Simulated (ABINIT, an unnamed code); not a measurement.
# LiTaO3 (R3c): G0W0 with ABINIT, start to end, part 3 of 3

Wanted: ground state, empty states, screening and self-energy for LiTaO3 (R3c).

ABINIT 10.8.3; LDA and many-body steps on it, plane waves. Known limits of the many-body steps: not at the basis limit; no spin-orbit coupling.

So far. Step 4 (Empty states on the mesh, 4×4×4 mesh, 569 bands): On this mesh the gap is 3.817 eV. Step 5 (Screening, 4×4×4 mesh, 519 bands, screening to 217.7 eV): Local fields lower ε∞ by 8 %.

### Step 6. Self-energy, 4×4×4 mesh, 519 bands, screening to 217.7 eV

The self-energy is evaluated for the states that the input lists, and the levels follow from it, in one-shot runs by the linearised quasiparticle equation.

This step: G0W0 on LDA, plane waves, norm-conserving pseudopotentials.

File run.abi:

```
acell 3*1.0 Angstrom
rprim 
  2.576999999999 1.487831643701 4.594333333300
  -2.576999999999 1.487831643701 4.594333333300
  -0.000000000000 -2.975663287402 4.594333333300
ntypat 3
znucl 3 73 8
natom 10
typat 1 1 2 2 3 3 3 3 3 3
xred 
  0.280800000000 0.280800000000 0.280800000000
  0.780800000000 0.780800000000 0.780800000000
  0.000900000000 0.000900000000 0.000900000000
  0.500900000000 0.500900000000 0.500900000000
  0.119270000000 0.363700000000 0.726430000000
  0.726430000000 0.119270000000 0.363700000000
  0.363700000000 0.726430000000 0.119270000000
  0.226430000000 0.863700000000 0.619270000000
  0.863700000000 0.619270000000 0.226430000000
  0.619270000000 0.226430000000 0.863700000000
pp_dirpath "pseudos"
pseudos "Li.upf, Ta.upf, O.upf"
ecut 36
ngkpt 4 4 4
nshiftk 1
shiftk 0 0 0
kptopt 1
chksymbreak 0
istwfk *1
occopt 1
irdwfk 1
optdriver 4
nband 519
gwcalctyp 0
ecutsigx 36
symsigma 1
nkptgw 1
kptgw 
  0.0000000000 0.0000000000 0.0000000000
bdgw 
  33 36
ecuteps 8
irdscr 1
ppmodel 1
indata_prefix "in"
outdata_prefix "out"
tmpdata_prefix "tmp"
```

Started as:

```sh
> OMP_NUM_THREADS=1 mpirun -n 16 abinit run.abi > log
```

Numbers of over 12 decimals in the logs are rounded to 6 here.

The program printed:

```text
.Version 10.8.3 of ABINIT. v10.8.2 released Aug 2026.

 Symmetries : space group R3 c (#161); Bravais hR (rhombohedral)
[... echo of the input left out ...]
== DATASET  1 ==================================================================
-   mpi_nproc: 16, omp_nthreads: 1 (-1 if OMP is not activated)

--- !DatasetInfo
iteration_state: {dtset: 1, }
dimensions: {natom: 10, nkpt: 13, mband: 519, nsppol: 1, nspinor: 1, nspden: 1, mpw: 7373, }
cutoff_energies: {ecut:  36.0, pawecutdg:  -1.0, }
electrons: {nelect:   6.80000000E+01, charge:   0.00000000E+00, occopt:   1.00000000E+00, tsmear:   1.00000000E-02, }

 SIGMA: Calculation of the GW corrections

 Based on a program developped by R.W. Godby, V. Olevano, G. Onida, and L. Reining.
 Incorporated in ABINIT by V. Olevano, G.-M. Rignanese, and M. Torrent.
.Using double precision arithmetic ; gwpc =  8

[... cell and pseudopotentials left out ...]
--------------------------------------------------------------------------------

 ==== K-mesh for the wavefunctions ====
 Number of points in the irreducible wedge :    13
[... list of points left out ...]
 Together with  6 symmetry operations and time-reversal symmetry
 yields    64 points in the full Brillouin Zone.

 ==== Q-mesh for screening function ====
 Number of points in the irreducible wedge :    13
[... list of points left out ...]
 Together with  6 symmetry operations and time-reversal symmetry
 yields    64 points in the full Brillouin Zone.

 vcoul_init : cutoff-mode = AUXILIARY_FUNCTION
 q-points for optical limit:   1
     1)      0.000010    0.000020    0.000030
 setmesh: FFT mesh size selected  =    60x   60x   60
          total number of points  =       216000

 Number of electrons calculated from density =   68.0000; Expected =   68.0000
 average of density, n =  0.095339
 r_s =    1.3579
 omega_plasma =   29.7845 [eV]

 === KS Band Gaps ===
  >>>> For spin  1
   Minimum direct gap =   3.8169 [eV], located at k-point      :   0.0000  0.0000  0.0000
   Fundamental gap    =   3.8169 [eV], Top of valence bands at :   0.0000  0.0000  0.0000
                                       Bottom of conduction at :   0.0000  0.0000  0.0000
 SIGMA fundamental parameters:
 PLASMON POLE MODEL  1
 number of plane-waves for SigmaX                 7325
 number of plane-waves for SigmaC and W            773
 number of plane-waves for wavefunctions          7325
 number of bands                                   519
 number of independent spin polarizations            1
 number of spinorial components                      1
 number of k-points in IBZ                          13
 number of q-points in IBZ                          13
 number of symmetry operations                       6
 number of k-points in BZ                           64
 number of q-points in BZ                           64
 number of frequencies for dSigma/dE                 9
 frequency step for dSigma/dE [eV]                0.25
 number of omega for Sigma on real axis              0
 max omega for Sigma on real axis  [eV]           0.00
 zcut for avoiding poles [eV]                     0.10

 EPSILON^-1 parameters (SCR file):
 dimension of the eps^-1 matrix on file            773
 dimension of the eps^-1 matrix used               773
 number of plane-waves for wavefunctions          7325
 number of bands                                   519
 number of q-points in IBZ                          13
 number of frequencies                               2
 number of real frequencies                          1
 number of imag frequencies                          1

 matrix elements of self-energy operator (all in [eV])

 Perturbative Calculation

--- !SelfEnergy_ee
iteration_state: {dtset: 1, }
kpoint     : [   0.000,    0.000,    0.000, ]
spin       : 1
KS_gap     :    3.817
QP_gap     :    5.675
Delta_QP_KS:    1.858
data: !SigmaeeData |
     Band     E0 <VxcDFT>   SigX SigC(E0)      Z dSigC/dE  Sig(E)    E-E0       E
       33   3.889 -19.694 -24.906   4.310   0.776  -0.289 -20.394  -0.700   3.189
       34   3.889 -19.694 -24.906   4.310   0.776  -0.289 -20.394  -0.700   3.189
       35   7.706 -15.964  -9.978  -4.581   0.825  -0.212 -14.805   1.158   8.864
       36   7.706 -15.964  -9.978  -4.581   0.825  -0.212 -14.805   1.158   8.864

== END DATASET(S) ==============================================================
================================================================================

 -outvars: echo values of variables after computation  --------
           etotal      0.0000000000E+00
            nband         519
             nkpt          13
          spgroup         161
 [... the other variables as echoed above ...]

 Calculation completed.
```

Numbers from this step:

* G0W0 gap on the points computed: 5.675 eV
* starting gap on the mesh: 3.817 eV
* k of the valence top: 0, 0, 0
* k of the conduction bottom: 0, 0, 0
* Z at the valence top: 0.776
* Z at the conduction bottom: 0.825
* least direct G0W0 gap on the computed points: 5.675 eV

The gap on the mesh goes from 3.82 eV to 5.68 eV, a correction of +1.86 eV. The start differs from the 3.80 eV found before because the two sample other k points.

Limits: finite bands, cutoff and mesh; no spin-orbit coupling. v1 is the top filled band, c1 the lowest empty one. The levels before and after the correction (eV, zero at the valence-band top of each column):

```tsv
	conduction bottom	valence top
Kohn-Sham	3.82	0.00
G0W0	5.67	0.00
```

```tsv
	level	energy (eV)
Kohn-Sham	Γ v2-v1	0.000
Kohn-Sham	Γ c1-c2	3.817
G0W0	Γ v2-v1	0.000
G0W0	Γ c1-c2	5.675
```

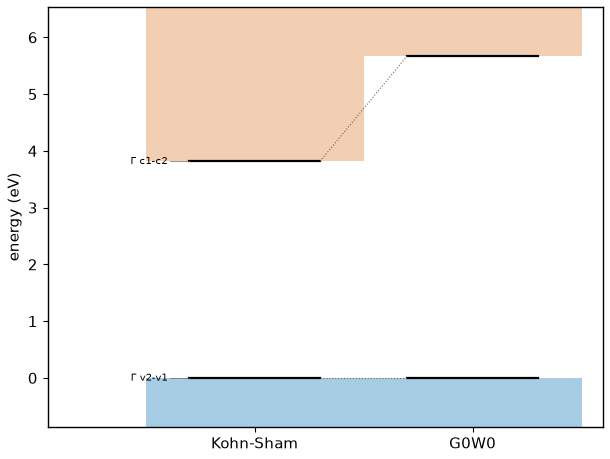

Levels before and after the correction. Shaded: valence and conduction bands.

### Step 8. Outcome

```
LDA gap                              : 3.80 eV, indirect (only 21 meV under the direct gap)
G0W0 gap on the mesh                 : 5.68 eV
G0W0 gap over the zone (rigid shift) : 5.65 eV
GW settings                          : 4×4×4 mesh, 519 bands, screening to 217.7 eV, Godby-Needs plasmon pole
known limits                         : not at the basis limit; no spin-orbit coupling
```

G0W0 moves the gap on the mesh from 3.82 eV to 5.68 eV (+1.86 eV), with Z of 0.78 and 0.82 at the edges. The mesh misses the band edges by 0.02 eV in all; a rigid shift gives 5.65 eV for the zone. Local fields lower the RPA ε∞ on this mesh from 5.35 to 4.91. Only 1 of the mesh's irreducible points was corrected, so a valley elsewhere could overtake. The dearest step here is «screening». Bands and cutoff are finite, so the gap is not at the basis limit. The miss can reach some tenths of an eV and take either sign; the mesh is an error of its own. In the G0W0 run levels were corrected at 1 k point alone, so a gap called «on the mesh» is the least over those, and an edge elsewhere would be missed. The many-body steps are scalar-relativistic: spin-orbit coupling is not in them.

[Paths, hosts, dates, memory and timing lines, banners, echoed tables and standing remarks are left out of the program output.]

[Logs are printed without paths, hosts, clocks, repeated set-up lines and the standing remarks that a program may print on its own settings, such as how far it seeks lower states.]

[Runs of the session that timed out or met a known fault of the program may be left out.]

[Hosts, paths, dates, database ids (printed as entryN), source tags and the programs' standing remarks are cut or masked in the printed files.]

[G0W0 gaps are taken among the corrected bands and points alone; a level outside them can change the order at an edge.]

[Where the unnamed code stands beside ABINIT at settings called matched, ABINIT's density can come from a denser mesh and the files from another edition; pairs whose starting gaps differed by over 0.03 eV were left out, so agreement reads better than it is.]
